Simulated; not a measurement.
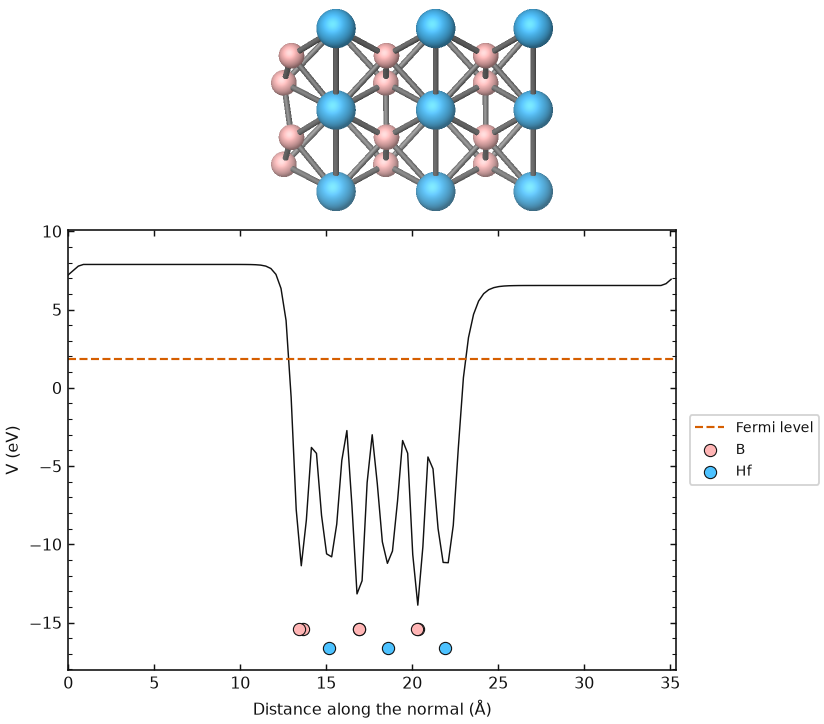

Plane-averaged electrostatic potential energy of an electron across the slab; circles at the bottom mark the heights of the atoms. The structure is drawn too.

Calculation on HfB₂ (slab), 9 atoms in the cell.

Level of theory: DFT PBEsol, scalar-relativistic, plane waves, PAW, no spin polarisation, 12×12×1 k mesh.

What is the work function?

Answer. The work function is 4.71 eV at the right face and 6.05 eV at the left.

Do the two faces differ, and what does that say about the slab's dipole?

Answer. The vacuum level is 1.34 eV higher at the left than at the right, so the slab carries a dipole along its normal; the ramp in the vacuum, at or near the edge of the plot, is the dipole correction that keeps each side flat.

How thick are slab and vacuum?

Answer. The outermost atoms are 8.5 Å apart, which leaves 26.8 Å of vacuum in a cell 35.4 Å high.

The atoms aren't at rest in this cell (largest force 2.2 eV/Å), so the relaxed material can differ. Spin-orbit coupling is left out, which matters for Hf.

The PBEsol single point behind this (9 atoms in its input) took 11 s on 4 threads of Arm Neoverse V2, with a peak memory of 0.87 GiB. The command was `dft run input.yaml --threads 4 --pin off --max-ram 10240MiB --backend cpu --events-out ev --progress --plain --runs-dir out`. The host was shared, so the time is rough. The program was a development build.
